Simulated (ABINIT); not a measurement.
# Beyond one shot: MgF2 (Sellaite), part 3 of 3

Wanted: G0W0 and self-consistent gaps of MgF2 (Sellaite), with the cost of the cycles.

ABINIT 10.8.3; PBE and many-body steps on it, plane waves. Known limits of the many-body steps: not at the basis limit; coarse k mesh.

So far. Step 10 (evGW, cycle 1): Against G0W0 in ABINIT (4×4×4 mesh, 67 bands, screening to 106.1 eV, Godby-Needs plasmon pole), the gap moves by +1.401 eV. Step 13 (evGW, cycle 2): Against the cycle before, the gap moves by +0.093 eV.

**14. Screening, 4×4×4 mesh, 67 bands, screening to 106.1 eV**

This step: RPA screening on PBE, plane waves, norm-conserving pseudopotentials.

run.abi

```
acell 3*1.0 Angstrom
rprim 
  4.625000000000 0.000000000000 0.000000000000
  0.000000000000 4.625000000000 0.000000000000
  0.000000000000 0.000000000000 3.052000000000
ntypat 2
znucl 12 9
natom 6
typat 1 1 2 2 2 2
xred 
  0.000000000000 0.000000000000 0.000000000000
  0.500000000000 0.500000000000 0.500000000000
  0.303000000000 0.303000000000 0.000000000000
  0.197000000000 0.803000000000 0.500000000000
  0.697000000000 0.697000000000 0.000000000000
  0.803000000000 0.197000000000 0.500000000000
pp_dirpath "pseudos"
pseudos "Mg.upf, F.upf"
ecut 38
ngkpt 4 4 4
nshiftk 1
shiftk 0 0 0
kptopt 1
chksymbreak 0
istwfk *1
occopt 1
irdwfk 1
optdriver 3
nband 67
ecuteps 3.9
inclvkb 2
awtr 1
symchi 1
gwcalctyp 10
mbpt_sciss 6.224 eV
nqptdm 1
qptdm 
  0 0 0
indata_prefix "in"
outdata_prefix "out"
tmpdata_prefix "tmp"
```

Launch:

```bash
OMP_NUM_THREADS=1 mpirun -n 4 abinit run.abi > log
```

Numbers of over 12 decimals in the logs are rounded to 6 here.

Log:

```text
.Version 10.8.3 of ABINIT. v10.8.2 released Aug 2026.

 Symmetries : space group P4_2/m n m (#136); Bravais tP (primitive tetrag.)
[... echo of the input left out ...]
== DATASET  1 ==================================================================
-   mpi_nproc: 4, omp_nthreads: 1 (-1 if OMP is not activated)

--- !DatasetInfo
iteration_state: {dtset: 1, }
dimensions: {natom: 6, nkpt: 18, mband: 67, nsppol: 1, nspinor: 1, nspden: 1, mpw: 4960, }
cutoff_energies: {ecut:  38.0, pawecutdg:  -1.0, }
[...]
[... chi0 elements left out ...]
 For q-point:  0.000010 0.000020 0.000030
  dielectric constant =   1.6808
  dielectric constant without local fields =   1.7268

  Average fulfillment of the sum rule on Im[epsilon] for q-point    1 :     33.63  [%]
[... wings left out ...]
== END DATASET(S) ==============================================================
================================================================================

 -outvars: echo values of variables after computation  --------
           etotal      0.0000000000E+00
            nband          67
             nkpt          18
          spgroup         136
 [... the other variables as echoed above ...]

 Calculation completed.
```

The job ended after 14 s (4 MPI ranks of AMD EPYC 9R45, shared host; peak memory 1.4 GiB).

Numbers from this step:

```yaml
eps_infinity_with_local_fields_on_this_mesh_along_the_program_s_q_direction: 1.681
the_same_without_local_fields: 1.727
plasma_frequency: 31.84 eV
plane_waves_in_the_screening_matrix: 161
```

This screening uses the functional's bands under a rigid shift, the mean opening of the cycle before.

**15. Screening, 4×4×4 mesh, 67 bands, screening to 106.1 eV**

This step: RPA screening on PBE from quasiparticle energies, plane waves, norm-conserving pseudopotentials.

run.abi: that of step 14 with these lines changed.

```diff
@@ -33,7 +33,23 @@
 symchi 1
+irdqps 1
 gwcalctyp 10
-mbpt_sciss 6.224 eV
-nqptdm 1
+nqptdm 17
 qptdm 
-  0 0 0
+  0.2500000000 0.0000000000 0.0000000000
+  0.5000000000 0.0000000000 0.0000000000
+  0.2500000000 0.2500000000 0.0000000000
+  0.5000000000 0.2500000000 0.0000000000
+  0.5000000000 0.5000000000 0.0000000000
+  0.0000000000 0.0000000000 0.2500000000
+  0.2500000000 0.0000000000 0.2500000000
+  0.5000000000 0.0000000000 0.2500000000
+  0.2500000000 0.2500000000 0.2500000000
+  0.5000000000 0.2500000000 0.2500000000
+  0.5000000000 0.5000000000 0.2500000000
+  0.0000000000 0.0000000000 0.5000000000
+  0.2500000000 0.0000000000 0.5000000000
+  0.5000000000 0.0000000000 0.5000000000
+  0.2500000000 0.2500000000 0.5000000000
+  0.5000000000 0.2500000000 0.5000000000
+  0.5000000000 0.5000000000 0.5000000000
 indata_prefix "in"
```

mrgscr.stdin

```
2
merged
q0_SCR
out_SCR
1
```

Launch:

```bash
OMP_NUM_THREADS=1 mpirun -n 4 abinit run.abi > log; mrgscr < mrgscr.stdin
```

Log:

```text
.Version 10.8.3 of ABINIT. v10.8.2 released Aug 2026.

 Symmetries : space group P4_2/m n m (#136); Bravais tP (primitive tetrag.)
[... echo of the input left out ...]
== DATASET  1 ==================================================================
-   mpi_nproc: 4, omp_nthreads: 1 (-1 if OMP is not activated)

--- !DatasetInfo
iteration_state: {dtset: 1, }
dimensions: {natom: 6, nkpt: 18, mband: 67, nsppol: 1, nspinor: 1, nspden: 1, mpw: 4960, }
cutoff_energies: {ecut:  38.0, pawecutdg:  -1.0, }
[...]
q-point number  1        q = ( 0.250000, 0.000000, 0.000000) [r.l.u.]
--------------------------------------------------------------------------------
[... chi0 elements left out ...]
  Average fulfillment of the sum rule on Im[epsilon] for q-point    2 :     46.17  [%]

--------------------------------------------------------------------------------
  q-point number  2        q = ( 0.500000, 0.000000, 0.000000) [r.l.u.]
--------------------------------------------------------------------------------
[... chi0 elements left out ...]
  Average fulfillment of the sum rule on Im[epsilon] for q-point    3 :     40.76  [%]

 [... 15 further q-points ...]
```

Wall time 2.5 min (4 MPI ranks); peak memory 1.4 GiB; 10 min of CPU time.

This step gave:

| Item | Value |
| --- | --- |
| plasma frequency | 31.84 eV |
| plane waves in the screening matrix | 161 |

This screening reads the quasiparticle levels of the cycle before.

**16. evGW, cycle 3**

This step: evGW on PBE, plane waves, norm-conserving pseudopotentials.

run.abi: that of step 15 with these lines changed.

```diff
@@ -27,12 +27,10 @@
 irdwfk 1
-optdriver 3
+optdriver 4
 nband 67
-ecuteps 3.9
-inclvkb 2
-awtr 1
-symchi 1
-irdqps 1
 gwcalctyp 10
-nqptdm 17
-qptdm 
+ecutsigx 38
+symsigma 1
+nkptgw 18
+kptgw 
+  0.0000000000 0.0000000000 0.0000000000
   0.2500000000 0.0000000000 0.0000000000
@@ -54,2 +52,25 @@
   0.5000000000 0.5000000000 0.5000000000
+bdgw 
+  13 30
+  13 30
+  13 30
+  13 30
+  13 30
+  13 30
+  13 30
+  13 30
+  13 30
+  13 30
+  13 30
+  13 30
+  13 30
+  13 30
+  13 30
+  13 30
+  13 30
+  13 30
+ecuteps 3.9
+irdscr 1
+ppmodel 1
+irdqps 1
 indata_prefix "in"
```

Launch:

```bash
OMP_NUM_THREADS=1 mpirun -n 4 abinit run.abi > log
```

Log:

```text
.Version 10.8.3 of ABINIT. v10.8.2 released Aug 2026.

 Symmetries : space group P4_2/m n m (#136); Bravais tP (primitive tetrag.)
[... echo of the input left out ...]
== DATASET  1 ==================================================================
-   mpi_nproc: 4, omp_nthreads: 1 (-1 if OMP is not activated)

--- !DatasetInfo
iteration_state: {dtset: 1, }
dimensions: {natom: 6, nkpt: 18, mband: 67, nsppol: 1, nspinor: 1, nspden: 1, mpw: 4960, }
cutoff_energies: {ecut:  38.0, pawecutdg:  -1.0, }
[...]
.  kptgw no:  3; Maximum DeltaE = (  -0.005   0.000) for band index:  2
[...]
.  kptgw no: 17; Maximum DeltaE = (  -0.006   0.000) for band index:  3
.  kptgw no: 18; Maximum DeltaE = (  -0.005  -0.000) for band index:  2

== END DATASET(S) ==============================================================
================================================================================

 -outvars: echo values of variables after computation  --------
           etotal      0.0000000000E+00
            nband          67
             nkpt          18
          spgroup         136
 [... the other variables as echoed above ...]

 Calculation completed.
```

Elapsed: 5.3 min, on 4 MPI ranks; peak memory 2.9 GiB; 21 min of CPU time.

This step gave:

```
quasiparticle gap on the mesh                         : 12.78 eV
gap of the density functional on the mesh             : 7.152 eV
k of the valence top                                  : 0, 0, 0
k of the conduction bottom                            : 0, 0, 0
least direct quasiparticle gap on the computed points : 12.78 eV
```

Against the cycle before, the gap moves by +0.009 eV.

**17. The runs together**

Times are wall times on 4 MPI ranks of AMD EPYC 9R45, shared host, good to a factor of about two. A run's time includes the screening step that it read.

```tsv
run	mesh	bands	screening cutoff (eV)	DFT gap (eV)	gap on the mesh (eV)	direct (eV)	ε∞ used	time
G0W0	4×4×4	67	106.1	7.152	11.273	11.273	1.93	3.1 min
evGW0, cycle 1	4×4×4	67	106.1	7.152	11.931	11.931	1.93	8.7 min
evGW0, cycle 2	4×4×4	67	106.1	7.152	11.868	11.868	1.93	8.3 min
evGW0, cycle 3	4×4×4	67	106.1	7.152	11.861	11.861	1.93	8.5 min
evGW, cycle 1	4×4×4	67	106.1	7.152	12.674	12.674	1.71	8.4 min
evGW, cycle 2	4×4×4	67	106.1	7.152	12.767	12.767	1.68	8.1 min
evGW, cycle 3	4×4×4	67	106.1	7.152	12.776	12.776	1.68	8 min
```

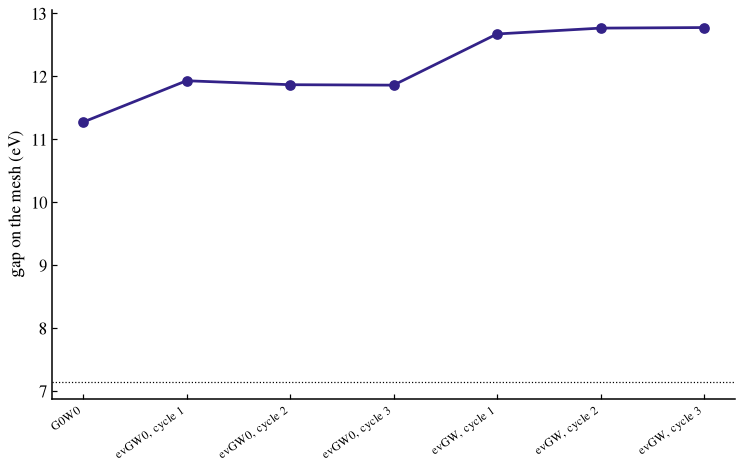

The gap through the cycles; the dotted line is the starting gap.

**18. Outcome**

| Item | Value |
| --- | --- |
| G0W0 | 11.273 eV |
| evGW0, cycle 1 | 11.931 eV |
| evGW0, cycle 2 | 11.868 eV |
| evGW0, cycle 3 | 11.861 eV |
| evGW, cycle 1 | 12.674 eV |
| evGW, cycle 2 | 12.767 eV |
| evGW, cycle 3 | 12.776 eV |
| known limits | not at the basis limit; coarse k mesh |

Only the bands that the input lists are updated; the others, empty or deep, keep the functional's energies or take a rigid shift. The evGW loop starts from the last levels of evGW0, so its cycles and time come on top of those. evGW0 ends at 11.86 eV, +0.59 eV from G0W0, after 3 cycles that took 17 min beside the first screening; the last moved the gap by 0.007 eV. evGW ends at 12.78 eV, +1.50 eV from G0W0, after 3 cycles that took 25 min beside the first screening; the last moved the gap by 0.009 eV. The first cycle of evGW0 takes the full correction, without the factor Z, so it overshoots the one-shot value. Bands and cutoff are finite, so the gap is not at the basis limit. The miss can reach some tenths of an eV and take either sign; the mesh is an error of its own. The 4×4×4 mesh is coarse for this cell, which bears on the long-range parts of exchange and screening. In the updated screening the q = 0 part is built from Kohn-Sham bands under a rigid shift, the other q from the quasiparticle levels.

[Paths, hosts, dates, memory and timing lines, banners, echoed tables and standing remarks are left out of the program output.]

[Logs are printed without paths, hosts, clocks, repeated set-up lines and the standing remarks that a program may print on its own settings, such as how far it seeks lower states.]

[Runs of the session that timed out or met a known fault of the program may be left out.]

[Hosts, paths, dates, database ids (printed as entryN), source tags and the programs' standing remarks are cut or masked in the printed files.]

[G0W0 gaps are taken among the corrected bands and points alone; a level outside them can change the order at an edge.]

[Where the unnamed code stands beside ABINIT at settings called matched, ABINIT's density can come from a denser mesh and the files from another edition; pairs whose starting gaps differed by over 0.03 eV were left out, so agreement reads better than it is.]
